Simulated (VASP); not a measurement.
# InSe: cell size against the level of theory, part 2 of 2

Aim: relax InSe at several levels and hold each cell against experiment. The start is a cell from a database of measured crystal structures.

VASP 6.6.1, plane waves and PAW; the level of theory is named at each step.

So far. Step 2 (Relaxation with PBEsol): It ends with a largest force of 0.006 eV/Å and a pressure of 0.02 GPa. The volume lies +1.6 % from that of the database's start. The conventional cell has a = 4.010 and c = 25.221 Å.

## Step 3: Relaxation with LDA

This step: LDA; plane waves and PAW (In_d, Se) (VASP 6.6.1).

LDA, the lowest rung, knows the local density alone.

File INCAR:

```
SYSTEM = InSe
PREC = Accurate
ENCUT = 520
EDIFF = 1E-06
NELM = 100
ISMEAR = -1
SIGMA = 0.05
LREAL = .FALSE.
ALGO = Normal
GGA = CA
NBANDS = 25
LORBIT = 11
LWAVE = .FALSE.
LCHARG = .FALSE.
KPAR = 2
IBRION = 2
NSW = 60
ISIF = 3
EDIFFG = -0.01
```

File POSCAR:

```
InSe
1.0
    2.0000000000      1.1547005384      8.3166666667
   -2.0000000000      1.1547005384      8.3166666667
    0.0000000000     -2.3094010768      8.3166666667
In Se
2 2
Direct
    0.0000000000      0.0000000000      0.0000000000
    0.1122000000      0.1122000000      0.1122000000
    0.6155000000      0.6155000000      0.6155000000
    0.8300000000      0.8300000000      0.8300000000
```

File KPOINTS:

```
Automatic mesh
0
Gamma
7 7 7
0 0 0
```

PAW data sets: In_d and Se (PBE family, release 64).

Command:

```bash
$ mpirun -np 2 vasp_std
```

Output:

```text
[banner, memory and clock lines left out]
running    2 mpi-ranks, on    1 nodes
 distrk:  each k-point on    1 cores,    2 groups
 distr:  one band on    1 cores,    1 groups

 POSCAR found type information on POSCAR InSe
 POSCAR found :  2 types and       4 ions
 [... a notice as in an earlier step ...]

 LDA part: xc-table for (Slater(with rela. corr.)+CA(PZ))
 , standard interpolation
 POSCAR, INCAR and KPOINTS ok, starting setup
 FFT: planning ... GRIDC
 FFT: planning ... GRID_SOFT
 FFT: planning ... GRID
 WAVECAR not read
 entering main loop
       N       E                     dE             d eps       ncg     rms          rms(c)
DAV:   1     0.332260434277E+03    0.33226E+03   -0.17414E+04  2201   0.167E+03
DAV:   2     0.214949927489E+02   -0.31077E+03   -0.30395E+03  2245   0.402E+02
DAV:   3    -0.157017658918E+02   -0.37197E+02   -0.36391E+02  2861   0.150E+02
DAV:   4    -0.172457482130E+02   -0.15440E+01   -0.15409E+01  2487   0.323E+01
DAV:   5    -0.173156079172E+02   -0.69860E-01   -0.69846E-01  3589   0.654E+00    0.678E+00
DAV:   6    -0.168040402141E+02    0.51157E+00   -0.11383E+00  2996   0.194E+01    0.392E+00
DAV:   7    -0.167615971760E+02    0.42443E-01   -0.36559E-01  3108   0.515E+00    0.110E+00
DAV:   8    -0.167563180558E+02    0.52791E-02   -0.31015E-02  3345   0.199E+00    0.700E-01
DAV:   9    -0.167550760143E+02    0.12420E-02   -0.49771E-03  2576   0.478E-01    0.138E-01
DAV:  10    -0.167550946242E+02   -0.18610E-04   -0.29210E-04  3149   0.144E-01    0.831E-02
DAV:  11    -0.167551089566E+02   -0.14332E-04   -0.52361E-05  2908   0.905E-02    0.295E-02
DAV:  12    -0.167551054992E+02    0.34573E-05   -0.10824E-05  3180   0.439E-02    0.103E-02
DAV:  13    -0.167551057090E+02   -0.20978E-06   -0.16007E-06  1607   0.117E-02
   1 F= -.16755106E+02 E0= -.16755084E+02  d E =-.167551E+02
 curvature:   0.00 expect dE= 0.000E+00 dE for cont linesearch  0.000E+00
 trial: gam= 0.00000 g(F)=  0.236E-02 g(S)=  0.307E-01 ort = 0.000E+00 (trialstep = 0.100E+01)
 search vector abs. value=  0.331E-01
 bond charge predicted
       N       E                     dE             d eps       ncg     rms          rms(c)
DAV:   1    -0.171273864255E+02   -0.37228E+00   -0.95852E+00  2779   0.473E+01    0.391E+00
DAV:   2    -0.168163243761E+02    0.31106E+00   -0.89481E-01  2754   0.177E+01    0.131E+00
DAV:   3    -0.167694318253E+02    0.46893E-01   -0.17601E-01  2978   0.664E+00    0.664E-01
DAV:   4    -0.167684398232E+02    0.99200E-03   -0.13207E-02  2322   0.774E-01    0.383E-01
DAV:   5    -0.167674284932E+02    0.10113E-02   -0.11881E-03  3587   0.527E-01    0.283E-01
DAV:   6    -0.167671926042E+02    0.23589E-03   -0.49358E-04  3167   0.228E-01    0.885E-02
DAV:   7    -0.167671988511E+02   -0.62469E-05   -0.87118E-05  2878   0.916E-02    0.386E-02
DAV:   8    -0.167671975006E+02    0.13505E-05   -0.57914E-06  2670   0.267E-02    0.143E-02
DAV:   9    -0.167671973747E+02    0.12590E-06   -0.96588E-07  1266   0.131E-02
   2 F= -.16767197E+02 E0= -.16767184E+02  d E =-.120917E-01
[... from here on, the cycles between the ionic steps are left out ...]
   3 F= -.16768338E+02 E0= -.16768323E+02  d E =-.132323E-01
   4 F= -.16769469E+02 E0= -.16769455E+02  d E =-.113137E-02
   5 F= -.16769508E+02 E0= -.16769494E+02  d E =-.117027E-02
   6 F= -.16769679E+02 E0= -.16769665E+02  d E =-.170337E-03
   7 F= -.16770002E+02 E0= -.16769988E+02  d E =-.493248E-03
   8 F= -.16769796E+02 E0= -.16769783E+02  d E =-.287772E-03
   9 F= -.16770059E+02 E0= -.16770046E+02  d E =-.551113E-03
  10 F= -.16770173E+02 E0= -.16770159E+02  d E =-.113252E-03
  11 F= -.16770390E+02 E0= -.16770377E+02  d E =-.330744E-03
  12 F= -.16770299E+02 E0= -.16770286E+02  d E =-.239781E-03
  13 F= -.16770430E+02 E0= -.16770417E+02  d E =-.370556E-03
  14 F= -.16770643E+02 E0= -.16770629E+02  d E =-.212978E-03
  15 F= -.16770821E+02 E0= -.16770805E+02  d E =-.391081E-03
  16 F= -.16770827E+02 E0= -.16770811E+02  d E =-.396551E-03
 curvature:  -3.82 expect dE=-0.426E-03 dE for cont linesearch -0.751E-07
 trial: gam= 0.27463 g(F)=  0.988E-04 g(S)=  0.128E-04 ort =-0.529E-05 (trialstep = 0.860E+00)
 search vector abs. value=  0.216E-03
 bond charge predicted
       N       E                     dE             d eps       ncg     rms          rms(c)
DAV:   1    -0.167708514765E+02   -0.24817E-04   -0.36331E-02  2584   0.117E+00    0.860E-02
DAV:   2    -0.167709132324E+02   -0.61756E-04   -0.14473E-03  2913   0.301E-01    0.345E-02
DAV:   3    -0.167708982090E+02    0.15023E-04   -0.10386E-04  3313   0.106E-01    0.256E-02
DAV:   4    -0.167708917894E+02    0.64196E-05   -0.10312E-05  3186   0.433E-02    0.877E-03
DAV:   5    -0.167708910306E+02    0.75877E-06   -0.13278E-06  1345   0.151E-02
  17 F= -.16770891E+02 E0= -.16770875E+02  d E =-.645111E-04
 trial-energy change:   -0.000065  1 .order   -0.000064   -0.000095   -0.000034
 step:   1.3391(harm=  1.3391)  dis= 0.00274  next Energy=   -16.770900 (dE=-0.737E-04)
 reached required accuracy - stopping structural energy minimisation
```

Elapsed: 13 min, on 2 MPI ranks of Intel Xeon 6975P-C (Granite Rapids), shared host; peak memory 0.95 GiB.

OUTCAR, selected parts (step 3):

```text
The static configuration has the point symmetry C_3v.

 Found     44 irreducible k-points:

   NELECT =      38.0000    total number of electrons

 E-fermi :   4.5397

 k-point     1 :       0.0000    0.0000    0.0000
  band No.  band energies     occupation
    ...
     15       2.5685      2.00000
     16       2.9105      2.00000
     17       2.9105      2.00000
     18       3.0880      2.00000
     19       3.0880      2.00000
     20       6.0921      0.00000
     21       6.2989      0.00000
     22       8.5515      0.00000
     23       8.5515      0.00000
     24       9.3695      0.00000
    ...

 k-point     2 :       0.1429    0.0000    0.0000
  band No.  band energies     occupation
    ...
     15       1.6641      2.00000
     16       2.5578      2.00000
     17       2.6422      2.00000
     18       2.8752      2.00000
     19       3.1501      2.00000
     20       6.4081      0.00000
     21       7.0011      0.00000
     22       7.8428      0.00000
     23       8.7436      0.00000
     24       8.8765      0.00000
    ...

  Total        0.0104051      0.0104051     -0.0120091      0.0000000      0.0000000      0.0000000
  in kB        0.1496347      0.1496347     -0.1727023      0.0000000      0.0000000      0.0000000
  external PRESSURE =       0.0421890 kB  Pullay stress =       0.0000000 kB

  energy-cutoff  :      520.00
  volume of cell :      111.41
      direct lattice vectors                 reciprocal lattice vectors
     1.989102105  1.148408636  8.128654852     0.251369700  0.145128364  0.041007195
    -1.989102105  1.148408636  8.128654852    -0.251369700  0.145128364  0.041007195
     0.000000000 -2.296817272  8.128654852     0.000000000 -0.290256728  0.041007195

 POSITION                                       TOTAL-FORCE (eV/Angst)
 -----------------------------------------------------------------------------------
      0.00000      0.00000     24.38222         0.000000     -0.000000     -0.009132
      0.00000      0.00000      2.74040         0.000000      0.000000      0.009010
      0.00000      0.00000     14.98140         0.000000      0.000000      0.006849
      0.00000      0.00000     20.26796         0.000000     -0.000000     -0.006727
 -----------------------------------------------------------------------------------
    total drift:                                0.000000     -0.000000      0.000671

  FREE ENERGIE OF THE ION-ELECTRON SYSTEM (eV)
  ---------------------------------------------------
  free  energy   TOTEN  =       -16.7708910306 eV

  energy  without entropy=      -16.7708586168  energy(sigma->0) =      -16.77087482

 total charge
# of ion       s       p       d       tot
------------------------------------------
    1        0.870   0.704   9.892  11.466
    2        0.870   0.707   9.892  11.468
    3        1.481   2.322   0.025   3.829
    4        1.480   2.323   0.026   3.830
--------------------------------------------------
tot          4.701   6.056  19.835  30.593

[... 8 parts as in an earlier step ...]

[... 5 further parts left out ...]
```

CONTCAR:

```
InSe
   1.00000000000000
     1.9891021054285107    1.1484086360352095    8.1286548523363908
    -1.9891021054285107    1.1484086360352095    8.1286548523363908
     0.0000000000000000   -2.2968172720704190    8.1286548523363908
  In              Se
     2     2
Direct
     0.9998464431772016    0.9998464431772016    0.9998464431772016
     0.1123760958087034    0.1123760958087034    0.1123760958087034
     0.6143453321898268    0.6143453321898268    0.6143453321898268
     0.8311321288242651    0.8311321288242651    0.8311321288242651
```

The bonds form layers, held to each other by dispersion, which LDA lacks; its overbinding stands in for it by accident. The PAW data sets were made with PBE, though LDA sets exist; this is a small mismatch.

Relaxation path:

```csv
step,energy less that of the first step (eV),largest force (eV/Å),pressure (GPa),volume (Å³)
1,0.0000,0.1273,-1.21,115.24
2,-0.0121,0.1453,0.51,111.63
3,-0.0132,0.1174,0.11,112.42
4,-0.0144,0.0447,-0.03,112.38
5,-0.0144,0.0411,-0.01,112.39
6,-0.0146,0.0324,-0.04,112.35
7,-0.0149,0.0229,-0.10,112.24
8,-0.0147,0.0471,-0.20,112.01
9,-0.0150,0.0266,-0.10,112.16
10,-0.0151,0.0212,-0.09,112.05
11,-0.0153,0.0097,0.01,111.73
12,-0.0152,0.0228,0.22,111.09
13,-0.0153,0.0107,0.10,111.48
14,-0.0155,0.0091,0.08,111.45
15,-0.0157,0.0341,0.02,111.35
16,-0.0157,0.0302,0.02,111.37
17,-0.0158,0.0091,0.00,111.41
```

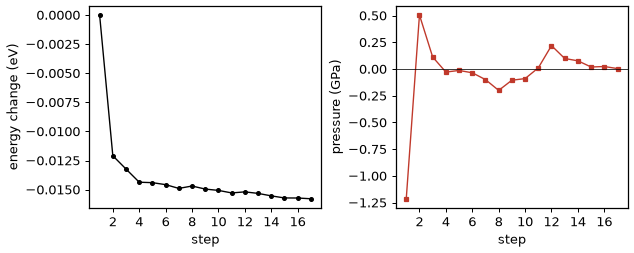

Energy and pressure along the relaxation.

```csv
"conventional cell, symmetrised",before,after,change
a (Å),4.000,3.978,-0.5 %
b (Å),4.000,3.978,-0.5 %
c (Å),24.950,24.386,-2.3 %
volume (Å³/atom),28.81,27.85,-3.3 %
```

The atoms that moved most (Å, as changes of fractional coordinates times the final cell):

```csv
atom,dx,dy,dz,length
Se3,0.000,0.000,-0.028,0.028
Se4,0.000,0.000,0.028,0.028
```

Final coordinates:

```
In Se
1.0
     1.98910    1.14841    8.12865
    -1.98910    1.14841    8.12865
     0.00000   -2.29682    8.12865
In Se
2 2
Cartesian
  0.0000 0.0000 -0.0037
  0.0000 0.0000 2.7404
  0.0000 0.0000 14.9814
  0.0000 0.0000 20.2680
```

This step gave:

- free energy (TOTEN): -16.77 eV
- Fermi energy: 4.540 eV
- pressure: 0.004219 GPa
- SCF cycles over all ionic steps: 105
- gap on the k-mesh: 0.6254 eV
- least direct gap on the k-mesh: 0.6888 eV

It ends at 27.85 Å³/atom, -3.3 % from the start, with 0.00 GPa left. The conventional cell has a = 3.978 and c = 24.386 Å.

## Step 4: Relaxation with PBE

This step: PBE; plane waves and PAW (In_d, Se) (VASP 6.6.1).

PBE, the usual starting point, adds the gradient of the density.

INCAR: that of step 3 with these lines changed.

```diff
@@ -9,3 +9,3 @@
 ALGO = Normal
-GGA = CA
+GGA = PE
 NBANDS = 25
```

POSCAR is that of step 3.

KPOINTS is that of step 3.

Command:

```bash
$ mpirun -np 2 vasp_std
```

Output:

```text
[banner, memory and clock lines left out]
running    2 mpi-ranks, on    1 nodes
[...]
LDA part: xc-table for (Slater+PW92), standard interpolation
 POSCAR, INCAR and KPOINTS ok, starting setup
[...]
entering main loop
       N       E                     dE             d eps       ncg     rms          rms(c)
DAV:   1     0.334305509630E+03    0.33431E+03   -0.17486E+04  2201   0.168E+03
DAV:   2     0.244294764149E+02   -0.30988E+03   -0.30318E+03  2235   0.404E+02
DAV:   3    -0.129704957580E+02   -0.37400E+02   -0.36614E+02  2875   0.150E+02
DAV:   4    -0.145011393249E+02   -0.15306E+01   -0.15277E+01  2471   0.323E+01
[...]
DAV:  13    -0.141187158354E+02   -0.34472E-05   -0.62563E-06  2062   0.159E-02    0.806E-03
DAV:  14    -0.141187168548E+02   -0.10194E-05   -0.29966E-06  2001   0.196E-02    0.220E-03
DAV:  15    -0.141187168970E+02   -0.42225E-07   -0.21021E-07  1314   0.608E-03
   1 F= -.14118717E+02 E0= -.14118710E+02  d E =-.141187E+02
[... from here on, the cycles between the ionic steps are left out ...]
   2 F= -.14162977E+02 E0= -.14162952E+02  d E =-.442596E-01
   3 F= -.14175087E+02 E0= -.14175070E+02  d E =-.563701E-01
   5 F= -.14185947E+02 E0= -.14185913E+02  d E =-.108596E-01
   7 F= -.14190417E+02 E0= -.14190375E+02  d E =-.416211E-02
   9 F= -.14195775E+02 E0= -.14195731E+02  d E =-.338248E-02
  11 F= -.14197795E+02 E0= -.14197783E+02  d E =-.540224E-02
  13 F= -.14204694E+02 E0= -.14204672E+02  d E =-.175593E-02
  15 F= -.14214428E+02 E0= -.14214417E+02  d E =-.114900E-01
  17 F= -.14215705E+02 E0= -.14215699E+02  d E =-.127672E-01
  19 F= -.14216540E+02 E0= -.14216536E+02  d E =-.835388E-03
  21 F= -.14216731E+02 E0= -.14216727E+02  d E =-.102582E-02
  23 F= -.14216933E+02 E0= -.14216930E+02  d E =-.202036E-03
  25 F= -.14217017E+02 E0= -.14217015E+02  d E =-.846912E-04
  26 F= -.14217090E+02 E0= -.14217087E+02  d E =-.729041E-04
 trial-energy change:   -0.000073  1 .order   -0.000075   -0.000112   -0.000037
 step:   1.5453(harm=  1.5453)  dis= 0.00463  next Energy=   -14.217101 (dE=-0.835E-04)
 reached required accuracy - stopping structural energy minimisation
```

Wall time 24 min (2 MPI ranks); peak memory 1.4 GiB; 48 min of CPU time.

Parts of OUTCAR (step 4):

```text
  Total        0.0024302      0.0024302      0.0001505     -0.0000000     -0.0000000      0.0000000
  in kB        0.0291673      0.0291673      0.0018069     -0.0000000     -0.0000000      0.0000000
  external PRESSURE =       0.0200472 kB  Pullay stress =       0.0000000 kB

 POSITION                                       TOTAL-FORCE (eV/Angst)
 -----------------------------------------------------------------------------------
      0.00000      0.00000      0.13871        -0.000000      0.000000     -0.003183
      0.00000      0.00000      2.96504         0.000000     -0.000000      0.001356
      0.00000      0.00000     17.30692         0.000000      0.000000      0.006823
      0.00000      0.00000     22.68398        -0.000000     -0.000000     -0.004996
 -----------------------------------------------------------------------------------
    total drift:                                0.000000     -0.000000      0.000908

  FREE ENERGIE OF THE ION-ELECTRON SYSTEM (eV)
  ---------------------------------------------------
  free  energy   TOTEN  =       -14.2170902723 eV

  energy  without entropy=      -14.2170845132  energy(sigma->0) =      -14.21708739

[... 2 parts as in an earlier step ...]

[... 2 further parts left out ...]
[key lines of the parts left out:]
E-fermi :   3.0073
```

The bonds form layers, held to each other by dispersion, which PBE lacks, so the spacing between them is unreliable. After so large a change of volume the plane waves of the start cell no longer fit, so the final stress carries a basis-set error.

Step by step (22 of 26):

```csv
step,energy less that of the first step (eV),largest force (eV/Å),pressure (GPa),volume (Å³)
1,0.0000,0.2316,2.96,115.24
2,-0.0443,0.4487,-0.99,124.33
3,-0.0564,0.2601,0.12,121.29
5,-0.0672,0.1298,-0.01,123.20
6,-0.0675,0.1799,-0.03,123.57
7,-0.0717,0.1123,-0.02,123.99
8,-0.0737,0.0431,-0.03,124.60
9,-0.0771,0.0311,0.08,124.85
11,-0.0791,0.2995,1.23,126.97
12,-0.0842,0.1704,0.71,126.09
13,-0.0860,0.1573,0.65,126.49
14,-0.0904,0.1183,0.45,127.69
15,-0.0957,0.0454,0.08,130.11
16,-0.0946,0.1472,-0.55,134.95
18,-0.0975,0.0392,-0.15,132.29
19,-0.0978,0.0280,-0.09,132.45
20,-0.0980,0.0364,0.03,132.76
21,-0.0980,0.0304,0.00,132.67
22,-0.0981,0.0154,0.02,132.74
24,-0.0983,0.0263,0.01,133.19
25,-0.0983,0.0293,-0.01,133.34
26,-0.0984,0.0068,0.00,133.49
```

```csv
"conventional cell, symmetrised",before,after,change
a (Å),4.000,4.088,+2.2 %
b (Å),4.000,4.088,+2.2 %
c (Å),24.950,27.666,+10.9 %
volume (Å³/atom),28.81,33.37,+15.8 %
```

The atoms that moved most (Å, as changes of fractional coordinates times the final cell):

```csv
atom,dx,dy,dz,length
Se3,0.000,0.000,0.279,0.279
Se4,0.000,0.000,-0.278,0.278
In2,0.000,0.000,-0.139,0.139
In1,0.000,0.000,0.139,0.139
```

Final coordinates:

```xyz
4
Lattice="2.0442 1.1802 9.2219 -2.0442 1.1802 9.2219 0.0000 -2.3604 9.2219" Properties=species:S:1:pos:R:3 pbc="T T T"
In    0.0000    0.0000    0.1387
In    0.0000    0.0000    2.9650
Se    0.0000    0.0000   17.3069
Se    0.0000    0.0000   22.6840
```

It ends at 33.37 Å³/atom, +15.8 % from the start, with 0.00 GPa left. The conventional cell has a = 4.088 and c = 27.666 Å. That is far more than a functional's usual error.

## Step 5: Relaxation with r2SCAN

This step: r2SCAN; plane waves and PAW (In_d, Se) (VASP 6.6.1).

r2SCAN adds the kinetic-energy density, costs more than a GGA and is run with LASPH.

INCAR: that of step 4 with these lines changed.

```diff
@@ -9,3 +9,4 @@
 ALGO = Normal
-GGA = PE
+METAGGA = R2SCAN
+LASPH = .TRUE.
 NBANDS = 25
```

POSCAR is that of step 4.

KPOINTS is that of step 4.

Command:

```bash
$ mpirun -np 2 vasp_std
```

Output:

```text
[banner, memory and clock lines left out]
running    2 mpi-ranks, on    1 nodes
[...]
[... a notice as in an earlier step ...]

 LDA part: xc-table for (None), standard interpolation
 POSCAR, INCAR and KPOINTS ok, starting setup
[...]
entering main loop
       N       E                     dE             d eps       ncg     rms          rms(c)
DAV:   1     0.274692162391E+03    0.27469E+03   -0.17842E+04  2201   0.172E+03
DAV:   2    -0.438604621945E+02   -0.31855E+03   -0.31162E+03  2245   0.412E+02
DAV:   3    -0.821545552715E+02   -0.38294E+02   -0.37508E+02  2891   0.155E+02
DAV:   4    -0.837122927459E+02   -0.15577E+01   -0.15548E+01  2447   0.331E+01
[...]
DAV:  12    -0.764441406285E+02    0.17746E-04   -0.24478E-04  2286   0.136E-01    0.722E-02
DAV:  13    -0.764441421951E+02   -0.15666E-05   -0.12520E-05  2534   0.274E-02    0.343E-02
DAV:  14    -0.764441422115E+02   -0.16394E-07   -0.30735E-07  1415   0.516E-03
   1 F= -.76444142E+02 E0= -.76444142E+02  d E =-.764441E+02
[... from here on, the cycles between the ionic steps are left out ...]
   2 F= -.76454279E+02 E0= -.76454278E+02  d E =-.101367E-01
   3 F= -.76456000E+02 E0= -.76455999E+02  d E =-.118574E-01
   4 F= -.76460613E+02 E0= -.76460612E+02  d E =-.461335E-02
   5 F= -.76464472E+02 E0= -.76464471E+02  d E =-.847243E-02
   6 F= -.76467377E+02 E0= -.76467375E+02  d E =-.290467E-02
   7 F= -.76469342E+02 E0= -.76469341E+02  d E =-.487008E-02
   8 F= -.76470939E+02 E0= -.76470938E+02  d E =-.159638E-02
   9 F= -.76474517E+02 E0= -.76474517E+02  d E =-.517521E-02
  10 F= -.76476698E+02 E0= -.76476698E+02  d E =-.735568E-02
  11 F= -.76477727E+02 E0= -.76477727E+02  d E =-.102959E-02
  12 F= -.76477989E+02 E0= -.76477989E+02  d E =-.129118E-02
  13 F= -.76477986E+02 E0= -.76477986E+02  d E =-.128814E-02
  14 F= -.76478048E+02 E0= -.76478048E+02  d E =-.617772E-04
  15 F= -.76478052E+02 E0= -.76478052E+02  d E =-.660657E-04
[...]
hard stop encountered!  aborting job ...
[...]
|     The electronic self-consistency was not achieved in the given           |
[...]
soft stop encountered!  aborting job ...
  16 F= -.76478067E+02 E0= -.76478067E+02  d E =-.414754E-06
 deleting file STOPCAR
```

The job ended after 63 min (2 MPI ranks; peak memory 1.4 GiB).

The run was stopped at its time limit, by a STOPCAR file.

By then 15 ionic steps had been finished.

More ranks or a longer limit would be the way on, or going on from the last geometry.

## Step 6: The cells as a table

This step: relaxed cells at several levels; plane waves and PAW (VASP 6.6.1).

No new run; the numbers come from the runs before.

Lengths are those of the conventional cell; cost is the wall time of each run, as given at its step, times its ranks, without the set-up around it. Results by level, by row:

```csv
level,volume (Å³/atom),change from the start (%),a (Å),c (Å),cost (core minutes)
PBEsol,29.27,1.6,4.01,25.22,25.9
LDA,27.85,-3.3,3.978,24.39,25.5
PBE,33.37,15.8,4.088,27.67,47.7
```

## Step 7: Outcome

```
volume, PBEsol : 29.27 Å³/atom
volume, LDA    : 27.85 Å³/atom
volume, PBE    : 33.37 Å³/atom
```

**Reading.** For InSe the levels give volumes between 27.85 Å³/atom (LDA) and 33.37 Å³/atom (PBE), a spread of 19.8 %, while the cost of the finished runs spans a factor of 1.9. Against the volume of the start, a cell from experiment, PBEsol comes nearest (+1.6 %) and PBE lies farthest (+15.8 %); thermal expansion is in that cell alone. Within 2 % of it: PBEsol. The costs hold the number of ionic steps as well as the price of the functional. Against the listed lengths the levels give a from -0.5 % to +2.2 % and c from -2.3 % to +10.9 %. The bonds form layers, so levels without dispersion can't be trusted for the spacing between them. Within 0.02 Å all end in space group R3m; the runs can't lower the symmetry of the start. Not obtained: r2SCAN, because the run hit its time limit. Each is a single relaxation on the plane waves of the start cell, so larger changes of volume carry a basis-set error that was not tested here. Zero-point and thermal expansion are not included.

[Lines on the potential files, build, host, timing and source positions are cut from VASP's logs without a mark.]

[Logs are printed without paths, hosts, clocks, repeated set-up lines and the standing remarks that a program may print on its own settings, such as how far it seeks lower states.]

[Hosts, paths, dates, database ids (printed as entryN), source tags and the programs' standing remarks are cut or masked in the printed files.]

[A measured line is paired with the nearest computed mode of its activity, which favours agreement.]

[In band tables of VASP the shares of atoms and orbitals are scaled to a sum of 1 inside the atoms' spheres.]
